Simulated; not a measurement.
Sc2Al: single-point calculation

The run: single-point calculation of Sc2Al (6 atoms in the cell). Method and program: DFT, PBEsol, plane waves, PAW, no spin polarisation.

The structure derives from a Materials Project entry. Some settings of this run were made unusual or wrong on purpose. Figures and captions count atoms from 1; the log counts them from 0 in places.

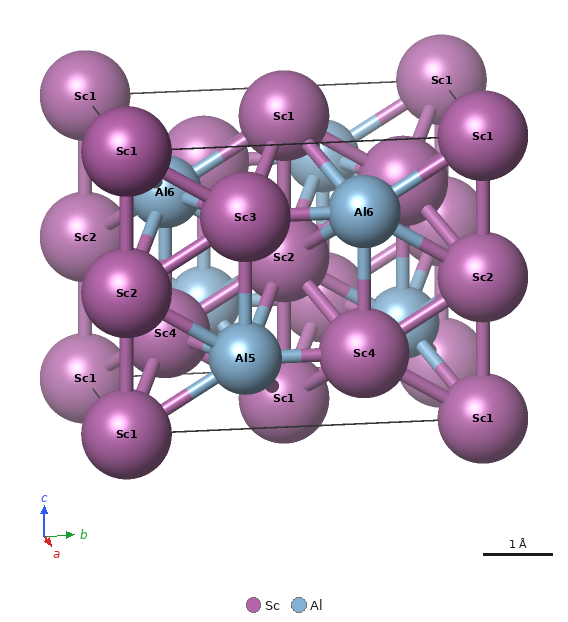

The structure as given in the input (ball-and-stick view of the cell 2 times as large as that of the calculation, set on its symmetry axes, seen slightly off an axis; atoms are numbered from 1 in the order of the input). Near neighbours in the crystal (not all of them lie inside the picture): Sc has 6 Al at 2.06 to 2.19 Å and 8 Sc at 2.06 to 2.19 Å; Sc has 5 Al at 1.76 to 2.13 Å and 6 Sc at 2.06 to 2.19 Å; Al has 11 Sc at 1.76 to 2.19 Å.

Input file
```yaml
crystal:
  lattice:
    - [3.39562928, 0.0, 0.0]
    - [-1.69781464, 2.6466311, 0.0]
    - [0.0, 0.0, 4.25981592]
  atoms:
    - { symbol: Sc, position: [0.0, 0.0, 0.0] }
    - { symbol: Sc, position: [0.0, 0.0, 0.5] }
    - { symbol: Sc, position: [0.3333333333, 0.6666666667, 0.75] }
    - { symbol: Sc, position: [0.6666666667, 0.3333333333, 0.25] }
    - { symbol: Al, position: [0.3333333333, 0.6666666667, 0.25] }
    - { symbol: Al, position: [0.6666666667, 0.3333333333, 0.75] }
basis:
  ecutwfc: 420
kpoints:
  mp_grid: { grid: [12, 12, 8] }
hamiltonian:
  xc: pbesol
scf:
  occupations: { method: gaussian, width: 0.15 }
  max_iter: 60
output:
  forces: true
  eigenvalues: true
  stress: true
```

Run as:
```bash
dft run input.yaml --threads 1 --pin off --max-ram 2560MiB --backend cpu --events-out ev --progress --plain --runs-dir out
```

Log
```
Engine: dft, aarch64-unknown-linux-gnu
Pseudopotentials: kind: paw
Pseudopotential: Sc, paw, valence charge 11, recommended cutoff 420 eV (normal), Sc.paw
Pseudopotential: Al, paw, valence charge 3, recommended cutoff 420 eV (normal), Al.paw
Functional definition: PBEsol
  exchange = pbesol_x
  correlation = pbesol_c
Crystal: 6 atoms, lattice volume = 38.283 Å³
Basis set: ecut = 420 eV, 747 PW (Γ), exchange–correlation on 48×48×60 points (8 copies of the dense FFT grid, shifted against one another)
Bands: 31, of which v1, the nominal top of the filled ones, is band 25 counted from 1 (24 counted from 0)
Symmetry: 8 space group operations
Space group: Cmcm (ITA 63), of the structure as read, at distance tolerance 3.4e-5 Å
k-points: 215 of 1152
Non-local potential: Sc, projectors of the file, l = 0: 3, l = 1: 2, l = 2: 3, l = 3: 1
Non-local potential: Al, projectors of the file, l = 0: 2, l = 1: 2, l = 2: 1
PAW form: soft (Blöchl's): semilocal exchange-correlation on the pseudo side does not see the compensation charge
PAW frozen core: Sc, regenerated for the run's functional, and the local potential with it (the file was generated under x = pbe(κ = 0.804, μ = 0.2195149727645171), c = pbe(β = 0.06672455060314922))
PAW frozen core: Al, regenerated for the run's functional, and the local potential with it (the file was generated under x = pbe(κ = 0.804, μ = 0.2195149727645171), c = pbe(β = 0.06672455060314922))
PAW one-centre angular grid: Sc, 590 points (default); XC on 64 Gauss nodes
PAW one-centre angular grid: Al, 110 points (default); XC on 64 Gauss nodes
Initial density: superposition of atomic densities (neutral atoms: chi_scale 0, normalization atom), corrected by the library's trained network
Initial wavefunctions: pseudopotential atomic-orbital guess
Functional: x = pbesol(κ = 0.804, μ = 0.12345679012345678), c = pbesol(β = 0.046)
SCF iter   1: F=—  HF=-9458.987077 eV  |F-HF|=—  |Δ(HF+E_count)|=         —  Δρ=4.13e-1  dr2=7.65e1  ethr=1.77e-3  ⟨swp⟩=8.1  Hψ=38597  notcnv=0
preconditioner: auto → LDOS  [metal: Δε(μ)=0.002 eV  Ē_g=18.872 eV  σ=0.150 eV  W_gap=0.01  n_scr=20 (ndim 8)  ℏωp=38.9 eV  f_vac=0.093  D(μ)=2.19/eV (n_scr^D=22)  β→1.0]
SCF iter   2: F=—  HF=-9434.397692 eV  |F-HF|=—  |Δ(HF+E_count)|=    2.46e1  Δρ=1.82e-1  dr2=7.07e0  ethr=1.77e-3  ⟨swp⟩=7.5  Hψ=26610  notcnv=0  defer=210
preconditioner: auto → Kerker (q_TF=auto, 2.852 Å⁻¹)  [metal: Δε(μ)=0.014 eV  Ē_g=19.558 eV  σ=0.150 eV  W_gap=0.05  n_scr=20 (ndim 8)  ℏωp=38.9 eV  f_vac=0.003  D(μ)=2.29/eV (n_scr^D=22)  β→0.5]
SCF iter   3: F=—  HF=-9433.353813 eV  |F-HF|=—  |Δ(HF+E_count)|=    1.04e0  Δρ=6.61e-2  dr2=1.56e0  ethr=1.77e-3  ⟨swp⟩=5.8  Hψ=18841  notcnv=0  defer=212
SCF iter   4: F=—  HF=-9432.927826 eV  |F-HF|=—  |Δ(HF+E_count)|=   4.26e-1  Δρ=2.13e-2  dr2=1.54e-1  ethr=1.77e-3  ⟨swp⟩=3.5  Hψ=10767  notcnv=0  defer=208
SCF iter   5: F=—  HF=-9432.863598 eV  |F-HF|=—  |Δ(HF+E_count)|=   6.42e-2  Δρ=4.38e-3  dr2=4.73e-3  ethr=3.08e-4  ⟨swp⟩=2.5  Hψ=11400  notcnv=0  defer=205
SCF iter   6: F=—  HF=-9432.861892 eV  |F-HF|=—  |Δ(HF+E_count)|=   1.71e-3  Δρ=7.39e-4  dr2=1.78e-4  ethr=9.46e-6  ⟨swp⟩=3.1  Hψ=13286  notcnv=0  defer=203
SCF iter   7: F=—  HF=-9432.861829 eV  |F-HF|=—  |Δ(HF+E_count)|=   6.32e-5  Δρ=1.17e-4  dr2=2.68e-6  ethr=3.55e-7  ⟨swp⟩=2.6  Hψ=10647  notcnv=0  defer=203
SCF iter   8: F=—  HF=-9432.861842 eV  |F-HF|=—  |Δ(HF+E_count)|=   1.28e-5  Δρ=1.84e-5  dr2=9.42e-8  ethr=2.00e-10  ⟨swp⟩=15.6  Hψ=48503  notcnv=0
SCF iter   9: F=-9432.861842 eV  HF=-9432.861842 eV  |F-HF|=1.42e-9  |Δ(HF+E_count)|=   2.73e-8  Δρ=2.73e-6  dr2=2.14e-9  ethr=1.88e-10  ⟨swp⟩=3.7  Hψ=25957  notcnv=0
SCF 1 converged in 9 iterations: F = -9432.861842 eV  dr2 = 2.14e-9
  greatest PAW one-centre occupation: 1.018 electrons in one spin orbital (limit 2), on the Sc atom at site 3 (counted from 0), in its partial waves of l = 1
SCF converged after 9 iterations
Free energy (F): -9432.861842 eV
Harris-Foulkes:  -9432.861842 eV  (|F-HF|=1.42e-9)
Internal energy: -9432.836078 eV  (E = F + TS)
E sigma→0 (E₀):  -9432.848960 eV
Entropy (-TS):   -0.025764 eV (-4.294 meV/atom)
Fermi energy:    32.307271 eV
--- Per-component energies (eV) ---
  E_band       = 520.955332
  E_kinetic    = 1313.154487
  E_local      = -1507.089172  (includes V_loc(G=0)·N_el)
  E_nonlocal   = 467.297003
  E_hartree    = 727.487365
  E_xc         = -551.878036
  E_vxc        = -650.888633  (∫ρ·V_xc dr)
  E_paw        = -4696.377818  (= ΣΔE_a)
  E_vpaw       = -556.492941  (= ΣTr[D̂ρ^β])
  E_aug_tail   = 0.000027  (compensation charges beyond the density's cutoff)
  E_ewald      = -5185.984314
  E_core_change = 0.554378  (= ΣΔE_core)
  E_smearing   = -0.025764  (= −TS)
  E_closure    = 0.000000  (closes the sum)
  Σ components = -9432.861842   (vs F -9432.861842, Δ=0.00e0)
--- Forces (eV/Å), atoms counted from 1 ---
  atom   1  Sc     0.00000000     0.00000000     0.00000000
  atom   2  Sc    -0.00000000     0.00000000     0.00000000
  atom   3  Sc    -0.00000000    -4.15259096    -0.00000000
  atom   4  Sc     0.00000000     4.15259096     0.00000000
  atom   5  Al     0.00000000    -2.01484565    -0.00000000
  atom   6  Al    -0.00000000     2.01484565     0.00000000
  max |Σ_I F_I| component: 5.55e-17 eV/Å
--- Stress (GPa, compression-positive) ---
      549.632535      -0.000000      -0.000000
       -0.000000     595.402385      -0.000000
       -0.000000      -0.000000     482.573226
  P = ⅓ Tr σ = 542.5360 GPa (5425.360 kbar)
--- Band table (eV; the first three rows and the last of 215) ---
  k-point 0: bands = ["-18.1794", "-15.4079", "-14.7337", "-13.4795", "1.9989", "2.5090", "2.7641", "4.2044", "4.3984", "4.8210", "4.9887", "5.8425", "6.3188", "7.2375", "7.6486", "9.0986", "24.6567", "24.7414", "25.9528", "26.3809", "26.9379", "28.3921", "28.4523", "31.5769", "32.2843", "33.1528", "33.4059", "34.4650", "37.1075", "37.4225", "37.6881"]
  k-point 1: bands = ["-18.1146", "-15.6997", "-14.5018", "-13.4886", "2.0811", "2.6297", "2.8121", "4.0010", "4.3040", "4.9015", "5.1320", "5.9179", "6.2504", "7.1890", "7.5908", "8.8409", "24.8311", "24.9685", "26.1561", "26.4910", "27.1024", "28.5179", "28.7321", "31.3464", "31.8192", "32.7411", "33.0306", "33.8985", "37.0491", "37.5634", "37.9518"]
  k-point 2: bands = ["-17.9233", "-16.2039", "-14.1672", "-13.5205", "2.2757", "2.9522", "3.0172", "3.6172", "4.0673", "5.1437", "5.2358", "6.1051", "6.1561", "7.0517", "7.4295", "8.1772", "25.3226", "25.6168", "26.7333", "26.7620", "27.5599", "28.8650", "29.3719", "30.7001", "30.7778", "31.8609", "32.1070", "32.7266", "36.8026", "38.3782", "38.4373"]
  k-point 214: bands = ["-16.2584", "-16.2584", "-14.7659", "-14.7659", "1.3637", "1.3637", "3.1110", "3.1110", "4.8125", "4.8125", "5.7791", "5.7791", "7.0386", "7.0386", "8.5837", "8.5837", "26.5008", "26.5008", "28.2362", "28.2362", "30.0892", "30.0892", "31.4510", "31.4510", "32.4824", "32.4824", "33.5512", "33.5512", "34.4477", "34.4477", "37.2119"]
```

Outcome

```tsv
quantity	value
outcome	converged
space group (tolerance 0.01 Å)	Cmcm (63)
electrons treated	50
free energy	−9432.8618 eV
Fermi energy	32.307 eV
gap on the k-point mesh	none (metallic)
pressure	542.54 GPa
largest force (length of the vector)	4.153 eV/Å
hardware	1 thread of Arm Neoverse V2, 24 GiB of memory available, shared host
wall time	28 s
peak memory	0.47 GiB
```

A setting was made wrong on purpose: a lattice far too small (`crystal.lattice`). The atoms are squeezed together and the pressure is enormous. The program still converged, but the numbers can't be taken as results for the intended system.
